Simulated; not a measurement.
# k-point convergence of GW for HfS3 (layers cut from the bulk crystal)

How dense a mesh does GW need for HfS3 (layers cut from the bulk crystal), and how does the time grow?

Main program and level: unnamed code; G0W0 on PBEsol, plane waves, PAW; PAW set soft_1.

## 1. Set-up

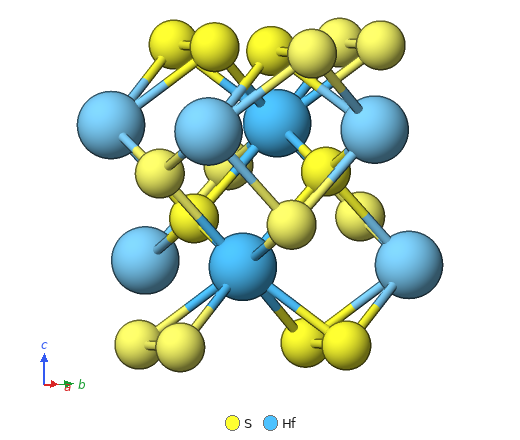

The cell as given, from the side, with the c axis up (sulfur yellow, hafnium blue). Some periodic images of atoms are drawn too.

The cell holds 8 atoms: 6 S and 2 Hf. Its edges and angles: a = 4.992 Å, b = 3.539 Å, c = 34.800 Å, α = 90.0°, β = 90.0°, γ = 90.0°. It derives from HfS3. Vacuum lies along c.

The structure was relaxed with PBEsol-D3(BJ). The runs that relaxed it are not among those shown. Spin-orbit coupling is left out unless a step names it. The Coulomb interaction is cut off across the vacuum.

## 2. The 2×2×1 mesh

G0W0 replaces the xc potential by the self-energy, built once from these orbitals. Only a window of levels is corrected, while the sums run over the empty bands that the input names. This step takes PAW set soft_1 files.

input.yaml

```yaml
crystal:
  lattice:
    - [4.9917651798, 0.0, 0.0]
    - [0.0, 3.5386691292, 0.0]
    - [0.0, 0.0, 34.8]
  atoms:
    - { symbol: S, position: [0.4648247669, 0.75, 0.4163416915] }
    - { symbol: S, position: [0.8839803999, 0.75, 0.4163493427] }
    - { symbol: Hf, position: [0.6743789987, 0.25, 0.4605706274] }
    - { symbol: S, position: [0.1743810998, 0.25, 0.4861492344] }
    - { symbol: S, position: [0.6743778502, 0.75, 0.5138507656] }
    - { symbol: Hf, position: [0.1743799513, 0.75, 0.5394293726] }
    - { symbol: S, position: [0.9647785501, 0.25, 0.5836506573] }
    - { symbol: S, position: [0.3839341831, 0.25, 0.5836583085] }
  periodic: [true, true, false]
kpoints:
  mp_grid: { grid: [2, 2, 1] }
hamiltonian:
  xc: pbesol
  pseudopotentials: { kind: paw, paw: { folder: soft_1 }, xc_functional: pbe }
scf:
  occupations: { method: fixed }
gw:
  n_empty_bands: 195
  ecut_chi: 27.0
  qp_bands: [v2, c2]
  qp_kpoints: band_edges
  screening: { model: contour_deformation }
```

Run with:

```bash
> dft run input.yaml --threads 4 --pin off --max-ram 17510MiB --backend cpu --events-out ev --progress --plain --runs-dir out
```

Numbers of over 12 decimals in the logs are rounded to 6 here.

The program printed:

```text
Engine: dft, x86_64-unknown-linux-gnu
Pseudopotentials: kind: paw
Pseudopotential: S, paw, valence charge 6, recommended cutoff 420 eV (normal), soft_1/S.paw
Pseudopotential: Hf, paw, valence charge 26, recommended cutoff 420 eV (normal), soft_1/Hf.paw
Functional definition: PBEsol
  exchange = pbesol_x
  correlation = pbesol_c
Crystal: 8 atoms, lattice volume = 614.714 Å³
Basis set: ecut = 420 eV, 12035 PW (Γ)
Bands: 53, of which v1, the nominal top of the filled ones, is band 44 counted from 1 (43 counted from 0)
Symmetry: 4 space group operations
Space group: P21/m (ITA 11), of the structure as read, at distance tolerance 8.5e-5 Å
k-points: 4
Non-local potential: S, projectors of the file, l = 0: 2, l = 1: 2, l = 2: 1
Non-local potential: Hf, projectors of the file, l = 0: 3, l = 1: 2, l = 2: 2, l = 3: 3
PAW form: soft (Blöchl's): semilocal exchange-correlation on the pseudo side does not see the compensation charge
PAW frozen core: S, regenerated for the run's functional, and the local potential with it (the file was generated under x = pbe(κ = 0.804, μ = 0.219515), c = pbe(β = 0.066725))
PAW frozen core: Hf, regenerated for the run's functional, and the local potential with it (the file was generated under x = pbe(κ = 0.804, μ = 0.219515), c = pbe(β = 0.066725))
PAW one-centre angular grid: S, 110 points (default); XC on 64 Gauss nodes
PAW one-centre angular grid: Hf, 590 points (default); XC on 64 Gauss nodes
Initial density: superposition of atomic densities (neutral atoms: chi_scale 0, normalization atom)
Initial wavefunctions: pseudopotential atomic-orbital guess
Functional: x = pbesol(κ = 0.804, μ = 0.123457), c = pbesol(β = 0.046)
SCF iter   1: F=—  HF=-36517.104473 eV  |F-HF|=—  |Δ(HF+E_count)|=         —  Δρ=2.45e-2  dr2=4.95e0  ethr=3.10e-3  ⟨swp⟩=7.2  Hψ=1087  notcnv=0  defer=28
preconditioner: auto → Resta (q_TF=auto, 1.973 Å⁻¹)  ε∞=2.2  [insulator: Δε(μ)=1.340 eV  Ē_g=11.372 eV  n_scr=72 (ndim 8)  ℏωp=12.7 eV  f_vac=0.726  ε∞_Penn≈2.2  vacuum switching on, ρ_ref=9.4e-3 e/Å³]
SCF iter   2: F=—  HF=-36515.696701 eV  |F-HF|=—  |Δ(HF+E_count)|=    1.41e0  Δρ=1.06e-2  dr2=5.18e-1  ethr=3.10e-3  ⟨swp⟩=3.8  Hψ=482  notcnv=0  defer=27
SCF iter   3: F=—  HF=-36515.602841 eV  |F-HF|=—  |Δ(HF+E_count)|=   9.39e-2  Δρ=4.01e-3  dr2=1.11e-1  ethr=5.89e-4  ⟨swp⟩=4.0  Hψ=510  notcnv=0  defer=28
SCF iter   4: F=—  HF=-36515.588268 eV  |F-HF|=—  |Δ(HF+E_count)|=   1.46e-2  Δρ=1.58e-3  dr2=1.70e-2  ethr=1.26e-4  ⟨swp⟩=3.5  Hψ=461  notcnv=0  defer=28
SCF iter   5: F=—  HF=-36515.588862 eV  |F-HF|=—  |Δ(HF+E_count)|=   5.94e-4  Δρ=5.75e-4  dr2=7.08e-3  ethr=1.93e-5  ⟨swp⟩=4.2  Hψ=395  notcnv=0  defer=28
SCF iter   6: F=—  HF=-36515.588052 eV  |F-HF|=—  |Δ(HF+E_count)|=   8.10e-4  Δρ=1.73e-4  dr2=2.14e-4  ethr=8.05e-6  ⟨swp⟩=3.8  Hψ=364  notcnv=0  defer=28
SCF iter   7: F=—  HF=-36515.588002 eV  |F-HF|=—  |Δ(HF+E_count)|=   5.05e-5  Δρ=7.58e-5  dr2=2.60e-5  ethr=2.43e-7  ⟨swp⟩=4.0  Hψ=534  notcnv=0  defer=28
SCF iter   8: F=—  HF=-36515.588023 eV  |F-HF|=—  |Δ(HF+E_count)|=   2.10e-5  Δρ=2.69e-5  dr2=3.81e-6  ethr=2.96e-8  ⟨swp⟩=2.5  Hψ=373  notcnv=0  defer=28
SCF iter   9: F=—  HF=-36515.588027 eV  |F-HF|=—  |Δ(HF+E_count)|=   4.42e-6  Δρ=6.09e-6  dr2=2.10e-7  ethr=4.33e-9  ⟨swp⟩=3.2  Hψ=470  notcnv=0  defer=28
SCF iter  10: F=-36515.588027 eV  HF=-36515.588027 eV  |F-HF|=1.65e-8  |Δ(HF+E_count)|=   8.45e-8  Δρ=1.34e-6  dr2=1.88e-8  ethr=1.14e-10  ⟨swp⟩=22.2  Hψ=1343  notcnv=0
SCF 1 converged in 10 iterations: F = -36515.588027 eV  dr2 = 1.88e-8
[...]
NSCF: frozen V_eff on 4 k-points
G₀W₀ screening: q 1/4
[... further progress lines ...]
SCF converged after 10 iterations
Free energy (F): -36515.588027 eV
Harris-Foulkes:  -36515.588027 eV  (|F-HF|=1.65e-8)
Internal energy: -36515.588027 eV  (E = F + TS)
E sigma→0 (E₀):  -36515.588027 eV
Fermi energy:    -5.860904 eV
--- Per-component energies (eV) ---
  E_band       = -1685.410503
  E_kinetic    = 1455.221293
  E_local      = -274237.110138  (includes V_loc(G=0)·N_el)
  E_nonlocal   = 343.929129
  E_hartree    = 135970.384400
  E_xc         = -1058.937961
  E_vxc        = -1007.055860  (∫ρ·V_xc dr)
  E_paw        = -18706.589213  (= ΣΔE_a)
  E_vpaw       = -181.132077  (= ΣTr[D̂ρ^β])
  E_aug_tail   = 0.000184  (compensation charges beyond the density's cutoff)
  E_ewald      = 119714.640470
  E_core_change = 2.873809  (= ΣΔE_core)
  E_smearing   = -0.000000  (= −TS)
  E_closure    = 0.000000  (closes the sum)
  Σ components = -36515.588027   (vs F -36515.588027, Δ=0.00e0)
--- Band table (eV) ---
  k-point 0: bands = [... 40 lower, -6.2430, -6.1014, -5.9207, -5.8609, -4.9625, -4.1546, -1.9813 (-1.9813°), -1.9064 (-1.9064°), ... 5 higher]
  k-point 1: bands = [... 40 lower, -7.7523, -7.7523, -6.6970, -6.6970, -2.2431, -2.2431, -1.5973, -1.5973, ... 5 higher]
  k-point 2: bands = [... 40 lower, -6.6145, -6.6144, -6.0417, -6.0415, -4.6159, -4.6156, -4.1486, -4.1485, ... 5 higher]
  k-point 3: bands = [... 40 lower, -7.5491, -7.5491, -6.9764, -6.9764, -4.4097, -4.4097, -2.2913, -2.2913, ... 5 higher]
  ° read free of the cell's end (the report's vacuum.weakly_bound_levels)
--- G₀W₀: contour deformation, 7 samples at zero and on the imaginary axis and 1 off it, 4 q-points, 195 empty bands' worth ---
  eigenvalues of the whole cell's RPA ε∞ on this k-mesh (on a slab, of 1 + 4πα/V) = 1.2068, 3.8445, 5.6644; static W/v taken at q = 0 is 0.375741
  bands read: the sum over 239 bands ends inside a degenerate multiplet in 3 slots, whose members it reads at an even weight; the widest, k=1: bands 239 to 240 (counted from 1) at 1/2 each
  gw.qp_kpoints: band_edges: 4 of 4 stored k-points solved, in 1 pass; an edge of the gap read off the rows below is read off those points alone
    ik  band        ε_KS         Σx   Σc(E_QP)       V_xc       Z   E_QP_lin       E_QP  E_QP is
     0    43     -5.9207   -18.7866     2.5873   -16.4261  0.7433    -5.6954    -5.6939  root
     0    44     -5.8609   -19.2405     3.0134   -16.4642  0.7428    -5.6255    -5.6238  root
     0    45     -4.9625    -9.1751    -4.0497   -14.1104  0.7533    -4.0210    -4.0769  root
     0    46     -4.1546    -9.7640    -4.3504   -15.0925  0.7391    -3.1204    -3.1765  root
     1    43     -6.6970   -18.1724     2.7324   -15.5911  0.7282    -6.5468    -6.5459  root
     1    44     -6.6970   -18.1724     2.7324   -15.5911  0.7282    -6.5468    -6.5459  root
     1    45     -2.2431   -10.0125    -4.2253   -15.2316  0.7564    -1.1962    -1.2493  root
     1    46     -2.2431   -10.0125    -4.2253   -15.2316  0.7564    -1.1962    -1.2493  root
     2    43     -6.0417   -18.8344     2.8400   -16.1945  0.7340    -5.8429    -5.8415  root
     2    44     -6.0415   -18.8343     2.8400   -16.1945  0.7340    -5.8427    -5.8413  root
     2    45     -4.6159   -10.1205    -3.6173   -14.6866  0.7360    -3.6200    -3.6671  root
     2    46     -4.6156   -10.1207    -3.6172   -14.6868  0.7360    -3.6196    -3.6667  root
     3    43     -6.9764   -18.0015     2.7852   -15.3410  0.7262    -6.8517    -6.8517  root
     3    44     -6.9764   -18.0015     2.7852   -15.3410  0.7262    -6.8517    -6.8517  root
     3    45     -4.4097    -9.9218    -3.7761   -14.7464  0.7309    -3.2974    -3.3612  root
     3    46     -4.4097    -9.9218    -3.7761   -14.7464  0.7309    -3.2974    -3.3612  root
```

Run time: 14 s. Hardware: 4 threads of Intel Xeon 6975P-C (Granite Rapids), shared host; peak memory 2 GiB; 51 s of CPU time.

In the SCF lines HF is the Harris–Foulkes energy and dr2 the Hartree energy of the density residual, in eV; the loop may stop once dr2 is under the threshold and the program's other checks hold. Hψ counts applications of the Hamiltonian.

This step gave:

```yaml
bands_summed: 239
plane_waves_in_the_screening_matrix: 207
q_points_in_the_mesh: 4
g0w0_gap_on_the_mesh: 1.547 eV
k_of_the_valence_top: 0, 0, 0
k_of_the_conduction_bottom: 0, 0, 0
starting_gap_on_the_mesh: 0.8984 eV
z_at_the_valence_top: 0.7428
z_at_the_conduction_bottom: 0.7533
least_direct_g0w0_gap_on_the_computed_points: 1.547 eV
```

The gap on the mesh goes from 0.90 eV to 1.55 eV, a correction of +0.65 eV. Between the two edge states, bare exchange in place of the xc potential would open the gap by 7.71 eV, and correlation takes back 7.06 eV.

## 3. The 2×4×1 mesh

A second mesh at equal bands and cutoff isolates the sampling error.

input.yaml: that of step 2 with these lines changed.

```diff
@@ -16,3 +16,3 @@
 kpoints:
-  mp_grid: { grid: [2, 2, 1] }
+  mp_grid: { grid: [2, 4, 1] }
 hamiltonian:
```

The program printed:

```text
[...]
Crystal: 8 atoms, lattice volume = 614.714 Å³
Basis set: ecut = 420 eV, 12035 PW (Γ)
Bands: 53, of which v1, the nominal top of the filled ones, is band 44 counted from 1 (43 counted from 0)
[... 1 set-up line as in the run before ...]
[...]
k-points: 6 of 8
[...]
SCF iter   1: F=—  HF=-36517.883430 eV  |F-HF|=—  |Δ(HF+E_count)|=         —  Δρ=2.34e-2  dr2=4.48e0  ethr=3.10e-3  ⟨swp⟩=7.2  Hψ=1616  notcnv=0  defer=42
[...]
SCF iter  10: F=-36516.509522 eV  HF=-36516.509522 eV  |F-HF|=8.19e-9  |Δ(HF+E_count)|=   5.45e-8  Δρ=1.26e-6  dr2=1.50e-8  ethr=1.14e-10  ⟨swp⟩=21.8  Hψ=1922  notcnv=0
SCF 1 converged in 10 iterations: F = -36516.509522 eV  dr2 = 1.50e-8
[...]
NSCF: frozen V_eff on 6 k-points
G₀W₀ screening: q 1/6
[... further progress lines ...]
SCF converged after 10 iterations
Free energy (F): -36516.509522 eV
[...]
Internal energy: -36516.509522 eV  (E = F + TS)
[...]
0    43     -5.9292   -18.7337     2.4109   -16.4233  0.7572    -5.8289    -5.8286  root
     0    44     -5.8905   -18.9137     2.5728   -16.4527  0.7606    -5.7791    -5.7788  root
     0    45     -4.9286    -9.4434    -3.6557   -14.1559  0.7705    -3.8349    -3.8718  root
     0    46     -4.1110   -10.0340    -3.9619   -15.1273  0.7606    -2.9225    -2.9796  root
     3    43     -6.0426   -18.5774     2.4440   -16.1856  0.7543    -5.9905    -5.9904  root
     3    44     -6.0425   -18.5774     2.4439   -16.1856  0.7543    -5.9904    -5.9903  root
     3    45     -4.6082   -10.0503    -3.5178   -14.6979  0.7501    -3.4227    -3.4784  root
     3    46     -4.6079   -10.0505    -3.5178   -14.6981  0.7501    -3.4224    -3.4782  root
     4    43     -6.7990   -17.9206     2.5255   -15.3755  0.7425    -6.8186    -6.8187  root
     4    44     -6.7989   -17.9205     2.5253   -15.3755  0.7425    -6.8184    -6.8184  root
     4    45     -4.5039    -9.9231    -3.6454   -14.7339  0.7467    -3.2730    -3.3384  root
     4    46     -4.5039    -9.9231    -3.6454   -14.7339  0.7467    -3.2730    -3.3384  root
[key lines of the parts left out:]
Fermi energy:    -5.890540 eV
```

It took 28 s on 4 threads; peak memory 2.1 GiB; 1.8 min of CPU time.

This step gave:

- bands summed: 239
- plane waves in the screening matrix: 207
- q-points in the mesh: 8
- G0W0 gap on the mesh: 1.907 eV
- k of the valence top: 0, 0, 0
- k of the conduction bottom: 0, 0, 0
- starting gap on the mesh: 0.9619 eV
- Z at the valence top: 0.7606
- Z at the conduction bottom: 0.7705
- least direct G0W0 gap on the computed points: 1.907 eV

Against the run with 2×2×1 mesh, 195 empty bands, screening to 27 eV, PAW set soft_1 files, the gap moves by +0.36 eV, while the start moved by +0.06 eV.

## 4. The 4×4×1 mesh

input.yaml: that of step 3 with these lines changed.

```diff
@@ -16,3 +16,3 @@
 kpoints:
-  mp_grid: { grid: [2, 4, 1] }
+  mp_grid: { grid: [4, 4, 1] }
 hamiltonian:
```

The program printed:

```text
[...]
Crystal: 8 atoms, lattice volume = 614.714 Å³
Basis set: ecut = 420 eV, 12035 PW (Γ)
Bands: 53, of which v1, the nominal top of the filled ones, is band 44 counted from 1 (43 counted from 0)
[... 1 set-up line as in the run before ...]
[...]
k-points: 9 of 16
[...]
3    46     -4.0968   -10.2030    -3.8559   -15.2426  0.7618    -2.8455    -2.9132  root
[...]
7    43     -6.8300   -17.9429     2.4724   -15.3849  0.7438    -6.9158    -6.9156  root
     7    44     -6.8298   -17.9428     2.4723   -15.3849  0.7438    -6.9156    -6.9154  root
     7    45     -4.5374   -10.3645    -3.2212   -14.7673  0.7579    -3.2913    -3.3557  root
     7    46     -4.5374   -10.3645    -3.2212   -14.7673  0.7579    -3.2913    -3.3557  root
[key lines of the parts left out:]
SCF converged after 10 iterations
Free energy (F): -36516.851588 eV
Fermi energy:    -5.816041 eV
```

Run time: 55 s. Hardware: 4 threads; peak memory 2.1 GiB; 3.3 min of CPU time.

This step gave:

```
bands summed                                 : 239
plane waves in the screening matrix          : 207
G0W0 gap on the mesh                         : 1.953 eV
k of the valence top                         : 0.25, 0, 0
k of the conduction bottom                   : 0, 0, 0
starting gap on the mesh                     : 0.8720 eV
least direct G0W0 gap on the computed points : 2.009 eV
```

Against the run with 2×4×1 mesh, 195 empty bands, screening to 27 eV, PAW set soft_1 files, the gap moves by +0.05 eV, while the start moved by −0.09 eV. A band edge is found at another k point on this mesh.

## 5. The 4×8×1 mesh

input.yaml: that of step 4 with these lines changed.

```diff
@@ -16,3 +16,3 @@
 kpoints:
-  mp_grid: { grid: [4, 4, 1] }
+  mp_grid: { grid: [4, 8, 1] }
 hamiltonian:
```

The program printed:

```text
[...]
Crystal: 8 atoms, lattice volume = 614.714 Å³
Basis set: ecut = 420 eV, 12035 PW (Γ)
Bands: 53, of which v1, the nominal top of the filled ones, is band 44 counted from 1 (43 counted from 0)
[... 1 set-up line as in the run before ...]
[...]
k-points: 15 of 32
[...]
1    46     -3.5888   -10.5609    -3.6937   -15.4758  0.7668    -2.3077    -2.3676  root
[...]
14    43     -7.0251   -18.1098     2.6166   -15.3474  0.7489    -7.1717    -7.1709  root
    14    44     -7.0251   -18.1098     2.6166   -15.3474  0.7489    -7.1717    -7.1709  root
    14    45     -4.4477   -10.2942    -3.2398   -14.7856  0.7637    -3.1379    -3.1961  root
    14    46     -4.4477   -10.2942    -3.2398   -14.7856  0.7637    -3.1379    -3.1961  root
[key lines of the parts left out:]
SCF converged after 10 iterations
Free energy (F): -36516.900417 eV
Fermi energy:    -5.829004 eV
```

Elapsed: 2.1 min, on 4 threads; peak memory 2.4 GiB.

Numbers from this step:

```yaml
bands_summed: 239
plane_waves_in_the_screening_matrix: 207
g0w0_gap_on_the_mesh: 2.038 eV
k_of_the_valence_top: 0.25, 0, 0
k_of_the_conduction_bottom: 0, 0, 0
starting_gap_on_the_mesh: 0.8820 eV
least_direct_g0w0_gap_on_the_computed_points: 2.093 eV
```

Against the run with 4×4×1 mesh, 195 empty bands, screening to 27 eV, PAW set soft_1 files, the gap moves by +0.09 eV.

## 6. The meshes together

Times are wall times on 4 threads of Intel Xeon 6975P-C (Granite Rapids), shared host, good to a factor of about two.

```csv
mesh,points,irreducible,start (eV),G0W0 (eV),shift (eV),mean of 1 + 4πα/V (set by the cell height),time
2×2×1,4,4,0.898,1.547,+0.648,3.57,14 s
2×4×1,8,6,0.962,1.907,+0.945,2.97,28 s
4×4×1,16,9,0.872,1.953,+1.081,2.74,55 s
4×8×1,32,15,0.882,2.038,+1.156,2.53,2.1 min
```

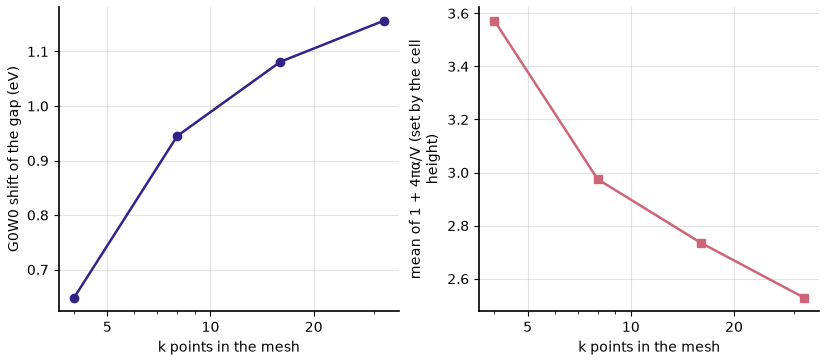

Shift and screening against the mesh.

## 7. What came out

```json
{
  "2×2×1": "1.547 eV (shift +0.648)",
  "2×4×1": "1.907 eV (shift +0.945)",
  "4×4×1": "1.953 eV (shift +1.081)",
  "4×8×1": "2.038 eV (shift +1.156)",
  "settings": "PBEsol start, 195 empty bands, 27 eV"
}
```

The shift is +0.65 eV on 2×2×1 and +1.16 eV on 4×8×1; the last step moves it by +0.075 eV. The mean of 1 + 4πα/V (set by the cell height) ranges from 2.53 to 3.57 and ends at 2.53; the coarsest mesh overstates it. The starting gap changes too, by 0.09 eV, since the meshes hold different points and converge the density differently. From 4 to 32 points the time grows 9.5-fold. Bands and cutoff are modest here, so the values stand off the basis limit. Mesh or cutoff lie under what a gap needs, so these runs test behaviour and cost; their gaps are not to be quoted. The mesh in the plane is coarse for a sheet; gap and any exciton binding can still move on denser ones. The many-body steps are scalar-relativistic: spin-orbit coupling is not in them.

[Paths, hosts, dates, memory and timing lines, banners, echoed tables and standing remarks are left out of the program output.]

[Logs are printed without paths, hosts, clocks, repeated set-up lines and the standing remarks that a program may print on its own settings, such as how far it seeks lower states.]

[Runs of the session that timed out or met a known fault of the program may be left out.]

[Cells called generated may have been cut or substituted from an entry of the Crystallography Open Database or the Materials Project.]

[Hosts, paths, dates, database ids (printed as entryN), source tags and the programs' standing remarks are cut or masked in the printed files.]
